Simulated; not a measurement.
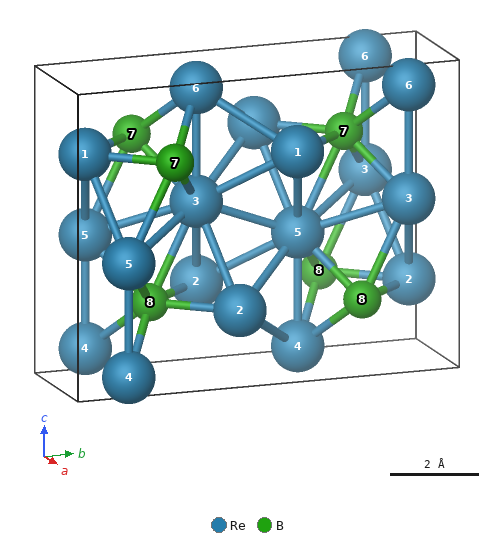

Fig. 1: The structure as given in the input (ball-and-stick view of the cell 2 times as large as that of the calculation, set on its symmetry axes, seen slightly off an axis; atoms are numbered from 1 in the order of the input).

## Single-point calculation, with input and output: Re$_{3}$B

System: Re$_{3}$B (Cmcm, 8 atoms in the cell).
Method: DFT PBEsol, spin-orbit coupling, plane waves, PAW.

The structure derives from an entry of the Crystallography Open Database. It belongs to a series of runs on one base structure; here: bulk with spin-orbit coupling. Figures and captions count atoms from 1; the log counts them from 0 in places.

Input:
```yaml
crystal:
  lattice:
    - [2.8811395903, 0.0, 0.0]
    - [-1.4405697951, 4.6631654736, 0.0]
    - [0.0, 0.0, 7.2717494245]
  atoms:
    - { symbol: Re, position: [0.5755336952, 0.1510673904, 0.75] }
    - { symbol: Re, position: [0.4244663048, 0.8489326096, 0.25] }
    - { symbol: Re, position: [0.8669362696, 0.7338725391, 0.5649778538] }
    - { symbol: Re, position: [0.1330637304, 0.2661274609, 0.0649778538] }
    - { symbol: Re, position: [0.1330637304, 0.2661274609, 0.4350221462] }
    - { symbol: Re, position: [0.8669362696, 0.7338725391, 0.9350221462] }
    - { symbol: B, position: [0.2545326798, 0.5090653596, 0.75] }
    - { symbol: B, position: [0.7454673202, 0.4909346404, 0.25] }
basis:
  ecutwfc: 420
kpoints:
  mp_grid: { grid: [13, 8, 5] }
hamiltonian:
  xc: pbesol
scf:
  occupations: { method: gaussian, width: 0.1 }
output:
  forces: true
  stress: true
  eigenvalues: true
magnetization:
  noncollinear: true
  spin_orbit: true
```

Machine: 4 threads of Intel Xeon (Sapphire Rapids), 192 GiB of memory available, shared host.

Run as:
```bash
dft run input.yaml --threads 4 --pin off --max-ram 10240MiB --backend cpu --events-out ev --progress --plain --runs-dir out
```

Output:
```
Warning: crystal.symmetry: narrowed to the stabiliser of the k-point mesh — unitary ops 8 → 4, anti-unitary 8 → 4; excluded 8 operations that carry a point of the 13×8×5 mesh (shift [0, 0, 0]) off the mesh (the run samples exactly the mesh kpoints.mp_grid names, as under crystal.symmetry.detect: false, and its converged state has the mesh's symmetry, not the crystal's; ε∞, the Born charges and the force constants of a linear response (`dielectric:` by the response, `phonons.method: dfpt`) are averaged over those of the crystal's operations that the state keeps within a tolerance, where `mesh_tensors`, `unaveraged_element` or `gamma_mean_max_change_ev_ang2` stands beside them; a row that `dielectric.field_direction` solves alone is averaged likewise, with nothing beside; a Γ-centred mesh of equal divisions is mapped onto itself by every operation and keeps the whole group, as does a half-shifted one under kpoints.further_shifts: images)
Engine: dft, x86_64-unknown-linux-gnu
Pseudopotentials: kind: paw_fr
Pseudopotential: Re, paw_fr, valence charge 15, recommended cutoff 420 eV (normal), Re.paw#standard-fr
Pseudopotential: B, paw_fr, valence charge 3, recommended cutoff 420 eV (normal), B.paw#standard-fr
Functional definition: PBEsol
  exchange = pbesol_x
  correlation = pbesol_c
non-collinear run that drives no moment, with spin-orbit: no starting moment large enough to seed its density (crystal.atoms[].spin), no starting occupations that ask for one, no magnetisation constraint and no magnetic field, so the semilocal B_xc is pinned to zero
Crystal: 8 atoms, lattice volume = 97.698 Å³
Basis set: ecut = 420 eV, 1919 PW (Γ), exchange–correlation on 40×72×100 points (8 copies of the dense FFT grid, shifted against one another)
Bands: 116, of which v1, the nominal top of the filled ones, is band 96 counted from 1 (95 counted from 0)
Symmetry: 4 space group operations + 4 with time reversal
k-points: 159 of 520
Projection manifold: j_resolved (fully-relativistic pseudo-atomic orbitals)
Non-local potential: Re, projectors of the file, l = 0: 3, l = 1: 4, l = 2: 4, l = 3: 2
Non-local potential: B, projectors of the file, l = 0: 2, l = 1: 4, l = 2: 2
PAW form: soft (Blöchl's): semilocal exchange-correlation on the pseudo side does not see the compensation charge
PAW frozen core: Re, regenerated for the run's functional, and the local potential with it (the file was generated under x = pbe(κ = 0.804, μ = 0.2195149727645171), c = pbe(β = 0.06672455060314922))
PAW frozen core: B, regenerated for the run's functional, and the local potential with it (the file was generated under x = pbe(κ = 0.804, μ = 0.2195149727645171), c = pbe(β = 0.06672455060314922))
PAW one-centre angular grid: Re, 590 points (default); XC on 64 Gauss nodes
PAW one-centre angular grid: B, 110 points (default); XC on 64 Gauss nodes
Initial density: superposition of atomic densities (chi_scale 0.1, normalization cell, long waves kept (reshape's long-wave potential 0.00 eV rms))
Initial wavefunctions: pseudopotential atomic-orbital guess
Functional: x = pbesol(κ = 0.804, μ = 0.12345679012345678), c = pbesol(β = 0.046)
SCF iter   1: F=—  HF=-64891.256128 eV  |F-HF|=—  |Δ(HF+E_count)|=         —  Δρ=7.87e-2  dr2=8.07e0  dr2_m=0.00e0 (ungated)  ethr=3.10e-3  |M|=0.00e0 ∫|m|=0.00e0 μB  |m|>n=0.0e0 m-floor=0.0e0 τ_xc=0.0e0  β_m=0.30  ⟨swp⟩=5.7  Hψ=37246  notcnv=0  defer=18
preconditioner: auto → Kerker (q_TF=auto, 2.720 Å⁻¹)  [metal: Δε(μ)=0.006 eV  Ē_g=6.773 eV  σ=0.100 eV  W_gap=0.03  n_scr=30 (ndim 8)  ℏωp=26.0 eV  f_vac=0.000  D(μ)=4.69/eV (n_scr^D=46)]
spin=Noncollinear: Kerker preconditioning applied to the charge; magnetization (m_x, m_y, m_z) channels mix plain (no charge-response kernel on spin).
SCF iter   2: F=—  HF=-64889.865004 eV  |F-HF|=—  |Δ(HF+E_count)|=    1.39e0  Δρ=5.31e-2  dr2=3.46e0  dr2_m=0.00e0 (ungated)  ethr=3.10e-3  |M|=0.00e0 ∫|m|=0.00e0 μB  |m|>n=0.0e0 m-floor=0.0e0 τ_xc=0.0e0  β_m=0.58  ⟨swp⟩=2.0  Hψ=11263  notcnv=0  defer=1948
SCF iter   3: F=—  HF=-64888.763334 eV  |F-HF|=—  |Δ(HF+E_count)|=    1.10e0  Δρ=7.45e-3  dr2=2.78e-2  dr2_m=0.00e0 (ungated)  ethr=3.10e-3  |M|=0.00e0 ∫|m|=0.00e0 μB  |m|>n=0.0e0 m-floor=0.0e0 τ_xc=0.0e0  β_m=0.78  ⟨swp⟩=2.1  Hψ=12693  notcnv=0  defer=1948
SCF iter   4: F=—  HF=-64888.759826 eV  |F-HF|=—  |Δ(HF+E_count)|=   3.51e-3  Δρ=1.50e-3  dr2=2.38e-3  dr2_m=0.00e0 (ungated)  ethr=2.90e-5  |M|=0.00e0 ∫|m|=0.00e0 μB  |m|>n=0.0e0 m-floor=0.0e0 τ_xc=0.0e0  β_m=0.80  ⟨swp⟩=2.1  Hψ=14162  notcnv=0  defer=1904
SCF iter   5: F=—  HF=-64888.759403 eV  |F-HF|=—  |Δ(HF+E_count)|=   4.23e-4  Δρ=5.96e-4  dr2=7.00e-4  dr2_m=0.00e0 (ungated)  ethr=2.48e-6  |M|=0.00e0 ∫|m|=0.00e0 μB  |m|>n=0.0e0 m-floor=0.0e0 τ_xc=0.0e0  β_m=0.72  ⟨swp⟩=2.0  Hψ=12126  notcnv=0  defer=1904
SCF iter   6: F=—  HF=-64888.759312 eV  |F-HF|=—  |Δ(HF+E_count)|=   9.11e-5  Δρ=1.57e-4  dr2=2.70e-5  dr2_m=0.00e0 (ungated)  ethr=7.29e-7  |M|=0.00e0 ∫|m|=0.00e0 μB  |m|>n=0.0e0 m-floor=0.0e0 τ_xc=0.0e0  β_m=0.86  ⟨swp⟩=2.0  Hψ=11219  notcnv=0  defer=1904
SCF iter   7: F=—  HF=-64888.759126 eV  |F-HF|=—  |Δ(HF+E_count)|=   1.85e-4  Δρ=2.44e-5  dr2=7.70e-7  dr2_m=0.00e0 (ungated)  ethr=2.81e-8  |M|=0.00e0 ∫|m|=0.00e0 μB  |m|>n=0.0e0 m-floor=0.0e0 τ_xc=0.0e0  β_m=0.93  ⟨swp⟩=2.0  Hψ=12144  notcnv=0  defer=1904
SCF iter   8: F=-64888.759126 eV  HF=-64888.759126 eV  |F-HF|=2.39e-8  |Δ(HF+E_count)|=   1.85e-7  Δρ=4.40e-6  dr2=3.22e-8  dr2_m=0.00e0 (ungated)  ethr=1.04e-10  |M|=0.00e0 ∫|m|=0.00e0 μB  |m|>n=0.0e0 m-floor=0.0e0 τ_xc=0.0e0  ⟨swp⟩=10.5  Hψ=39258  notcnv=0
SCF 1 converged in 8 iterations: F = -64888.759126 eV  dr2 = 3.22e-8
  greatest PAW one-centre occupation: 0.999 electrons in one spin orbital (limit 2), on the Re atom at site 4 (counted from 0), in its partial waves of l = 0
```

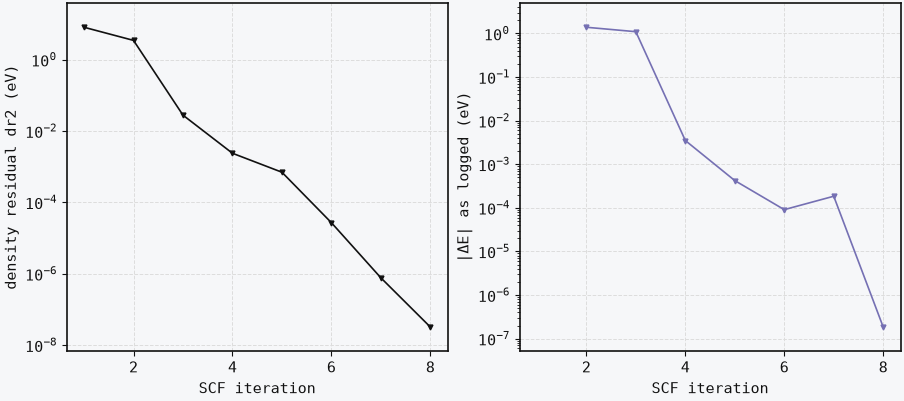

Fig. 2: Convergence of the self-consistent field: density residual dr2 and size of the energy change against the SCF iteration. The residual falls at every step.

```
SCF converged after 8 iterations
Magnetization: |M| = 0.0000 μB,  M = (+0.0000, +0.0000, +0.0000) μB
Absolute magnetization: 0.0000 μB (∫|m|)
  site 0: m = (+0.0000, +0.0000, +0.0000) μB, |m| = 0.0000 μB  (R = 0.91 Å)
  site 1: m = (+0.0000, +0.0000, +0.0000) μB, |m| = 0.0000 μB  (R = 0.91 Å)
  site 2: m = (+0.0000, +0.0000, +0.0000) μB, |m| = 0.0000 μB  (R = 0.92 Å)
  site 3: m = (+0.0000, +0.0000, +0.0000) μB, |m| = 0.0000 μB  (R = 0.92 Å)
  site 4: m = (+0.0000, +0.0000, +0.0000) μB, |m| = 0.0000 μB  (R = 0.92 Å)
  site 5: m = (+0.0000, +0.0000, +0.0000) μB, |m| = 0.0000 μB  (R = 0.92 Å)
  site 6: m = (+0.0000, +0.0000, +0.0000) μB, |m| = 0.0000 μB  (R = 0.91 Å)
  site 7: m = (+0.0000, +0.0000, +0.0000) μB, |m| = 0.0000 μB  (R = 0.91 Å)
Free energy (F): -64888.759126 eV
Harris-Foulkes:  -64888.759126 eV  (|F-HF|=2.39e-8)
Internal energy: -64888.732966 eV  (E = F + TS)
E sigma→0 (E₀):  -64888.746046 eV
Entropy (-TS):   -0.026160 eV (-3.270 meV/atom)
Fermi energy:    23.743686 eV
--- Per-component energies (eV) ---
  E_band       = -434.193537
  E_kinetic    = 3353.789155
  E_local      = -4730.762168  (includes V_loc(G=0)·N_el)
  E_nonlocal   = 290.212245
  E_hartree    = 1712.547466
  E_xc         = -2470.966062
  E_vxc        = -1905.698792  (∫ρ·V_xc dr)
  E_paw        = -51469.548803  (= ΣΔE_a)
  E_vpaw       = -866.823373  (= ΣTr[D̂ρ^β])
  E_aug_tail   = -0.000447  (compensation charges beyond the density's cutoff)
  E_ewald      = -11575.462910
  E_core_change = 1.458556  (= ΣΔE_core)
  E_smearing   = -0.026160  (= −TS)
  E_closure    = 0.000000  (closes the sum)
  Σ components = -64888.759126   (vs F -64888.759126, Δ=0.00e0)
--- Forces (eV/Å), atoms counted from 1 ---
  atom   1  Re    -0.00358695    -0.01478865     0.00000000
  atom   2  Re     0.00358695     0.01478865    -0.00000000
  atom   3  Re    -0.00497889    -0.00110382    -0.03678474
  atom   4  Re     0.00497889     0.00110382    -0.03678474
  atom   5  Re     0.00497889     0.00110382     0.03678474
  atom   6  Re    -0.00497889    -0.00110382     0.03678474
  atom   7  B     -0.00079592    -0.00872782    -0.00000000
  atom   8  B      0.00079592     0.00872782     0.00000000
  max |Σ_I F_I| component: 6.94e-18 eV/Å
--- Stress (GPa, compression-positive) ---
       -0.151203      -0.034138       0.000000
       -0.034138       0.072697      -0.000000
        0.000000      -0.000000       0.141631
  P = ⅓ Tr σ = 0.0210 GPa (0.210 kbar)
--- Band table (eV; the first three rows and the last of 159) ---
  k-point 0: bands = ["-56.4068", "-56.4068", "-56.3365", "-56.3365", "-56.3334", "-56.3334", "-56.2974", "-56.2974", "-56.2898", "-56.2898", "-56.2703", "-56.2703", "-26.4148", "-26.4148", "-26.4073", "-26.4073", "-26.3540", "-26.3540", "-26.3073", "-26.3073", "-26.2505", "-26.2505", "-26.0793", "-26.0793", "-15.8428", "-15.8428", "-15.7635", "-15.7635", "-15.6771", "-15.6771", "-15.5205", "-15.5205", "-15.4977", "-15.4977", "-15.4626", "-15.4626", "-15.3156", "-15.3156", "-15.1998", "-15.1998", "-15.0732", "-15.0732", "-14.9950", "-14.9950", "-14.9121", "-14.9121", "-14.8285", "-14.8285", "11.4664", "11.4664", "13.5630", "13.5630", "15.6081", "15.6081", "15.8043", "15.8043", "17.2356", "17.2356", "18.0817", "18.0817", "18.2210", "18.2210", "18.3576", "18.3576", "18.5597", "18.5597", "19.4259", "19.4259", "19.7409", "19.7409", "19.8382", "19.8382", "20.0172", "20.0172", "20.6465", "20.6465", "20.7394", "20.7394", "20.8646", "20.8646", "20.9912", "20.9912", "21.4223", "21.4223", "21.4757", "21.4757", "21.6494", "21.6494", "21.8576", "21.8576", "22.3552", "22.3552", "22.8673", "22.8673", "22.9408", "22.9408", "23.7200", "23.7200", "23.7573", "23.7573", "24.0415", "24.0415", "24.1392", "24.1392", "25.1024", "25.1024", "25.2686", "25.2686", "25.5312", "25.5312", "25.8298", "25.8298", "26.1672", "26.1672", "26.4760", "26.4760"]
  k-point 1: bands = ["-56.4029", "-56.4029", "-56.3549", "-56.3549", "-56.3188", "-56.3188", "-56.2936", "-56.2936", "-56.2924", "-56.2924", "-56.2716", "-56.2716", "-26.4150", "-26.4150", "-26.3977", "-26.3977", "-26.3601", "-26.3601", "-26.3353", "-26.3353", "-26.2155", "-26.2155", "-26.0897", "-26.0897", "-15.8403", "-15.8403", "-15.7718", "-15.7718", "-15.6838", "-15.6838", "-15.6256", "-15.6256", "-15.4365", "-15.4365", "-15.3904", "-15.3904", "-15.2658", "-15.2658", "-15.2185", "-15.2185", "-15.0975", "-15.0975", "-14.9812", "-14.9812", "-14.9182", "-14.9182", "-14.8593", "-14.8593", "11.6140", "11.6140", "13.2607", "13.2607", "15.7205", "15.7205", "16.0621", "16.0621", "17.2051", "17.2051", "17.4696", "17.4696", "18.1832", "18.1832", "18.3776", "18.3776", "18.8677", "18.8677", "19.3983", "19.3983", "19.7550", "19.7550", "19.9986", "19.9986", "20.1241", "20.1241", "20.4494", "20.4494", "20.5857", "20.5857", "20.7611", "20.7611", "21.2830", "21.2830", "21.3705", "21.3705", "21.4947", "21.4947", "21.8139", "21.8139", "21.9447", "21.9447", "22.4418", "22.4418", "22.5593", "22.5593", "22.8964", "22.8964", "23.5857", "23.5857", "24.0042", "24.0042", "24.1010", "24.1010", "24.2504", "24.2504", "25.2051", "25.2051", "25.3699", "25.3699", "25.6599", "25.6599", "26.0032", "26.0032", "26.1280", "26.1280", "26.2691", "26.2691"]
  k-point 2: bands = ["-56.3917", "-56.3917", "-56.3748", "-56.3748", "-56.3077", "-56.3077", "-56.2990", "-56.2990", "-56.2846", "-56.2846", "-56.2763", "-56.2763", "-26.4050", "-26.4050", "-26.3823", "-26.3823", "-26.3805", "-26.3805", "-26.3622", "-26.3622", "-26.1639", "-26.1639", "-26.1194", "-26.1194", "-15.8263", "-15.8263", "-15.7957", "-15.7957", "-15.6982", "-15.6982", "-15.6877", "-15.6877", "-15.3758", "-15.3758", "-15.3330", "-15.3330", "-15.2403", "-15.2403", "-15.1936", "-15.1936", "-15.1006", "-15.1006", "-14.9899", "-14.9899", "-14.9361", "-14.9361", "-14.9126", "-14.9126", "12.0316", "12.0316", "12.6374", "12.6374", "16.1078", "16.1078", "16.5450", "16.5450", "16.7241", "16.7241", "17.0124", "17.0124", "18.1443", "18.1443", "18.1977", "18.1977", "19.1570", "19.1570", "19.2780", "19.2780", "19.8544", "19.8544", "20.0727", "20.0727", "20.3131", "20.3131", "20.3533", "20.3533", "20.5369", "20.5369", "20.7444", "20.7444", "21.3491", "21.3491", "21.4138", "21.4138", "21.6293", "21.6293", "21.7861", "21.7861", "22.0635", "22.0635", "22.2047", "22.2047", "22.6346", "22.6346", "22.7972", "22.7972", "23.6586", "23.6586", "23.9457", "23.9457", "24.3547", "24.3547", "24.4801", "24.4801", "25.4285", "25.4285", "25.5124", "25.5124", "25.8290", "25.8290", "25.8619", "25.8619", "25.9261", "25.9261", "26.1362", "26.1362"]
  k-point 158: bands = ["-56.3251", "-56.3251", "-56.3190", "-56.3190", "-56.3065", "-56.3065", "-56.3059", "-56.3059", "-56.2774", "-56.2774", "-56.2708", "-56.2708", "-26.4174", "-26.4174", "-26.4034", "-26.4034", "-26.3826", "-26.3826", "-26.3815", "-26.3815", "-26.3155", "-26.3155", "-26.2979", "-26.2979", "-15.8527", "-15.8527", "-15.7997", "-15.7997", "-15.7198", "-15.7198", "-15.6868", "-15.6868", "-15.6092", "-15.6092", "-15.5797", "-15.5797", "-15.5175", "-15.5175", "-15.4289", "-15.4289", "-15.2229", "-15.2229", "-15.1981", "-15.1981", "-15.0984", "-15.0984", "-15.0366", "-15.0366", "14.5387", "14.5387", "14.6361", "14.6361", "15.8824", "15.8824", "16.0559", "16.0559", "17.0230", "17.0230", "17.2503", "17.2503", "17.7384", "17.7384", "18.0759", "18.0759", "18.6741", "18.6741", "18.7944", "18.7944", "18.9785", "18.9785", "19.1387", "19.1387", "19.8029", "19.8029", "20.1029", "20.1029", "20.4647", "20.4647", "20.6384", "20.6384", "20.8096", "20.8096", "21.2396", "21.2396", "21.7071", "21.7071", "21.9600", "21.9600", "22.1874", "22.1874", "22.4406", "22.4406", "23.9114", "23.9114", "24.0405", "24.0405", "25.2812", "25.2812", "25.6436", "25.6436", "25.8954", "25.8954", "26.1550", "26.1550", "26.4451", "26.4451", "26.6136", "26.6136", "26.8202", "26.8202", "27.0461", "27.0461", "27.3514", "27.3514", "27.7237", "27.7237"]
```

Summary:

```tsv
quantity	value
outcome	converged
space group (tolerance 0.01 Å)	Cmcm (63)
electrons treated	96
free energy	−64888.7591 eV
Fermi energy	23.744 eV
gap on the k-point mesh	none (metallic)
net moment of the cell	0.00 μB
integrated absolute moment	0.00 μB
pressure	0.02 GPa
largest force (length of the vector)	0.037 eV/Å
wall time	69 s (CPU time 4.4 min)
peak memory	2.7 GiB
```

Remarks:

The program warns: the k-point mesh lowers the symmetry that the run can use.
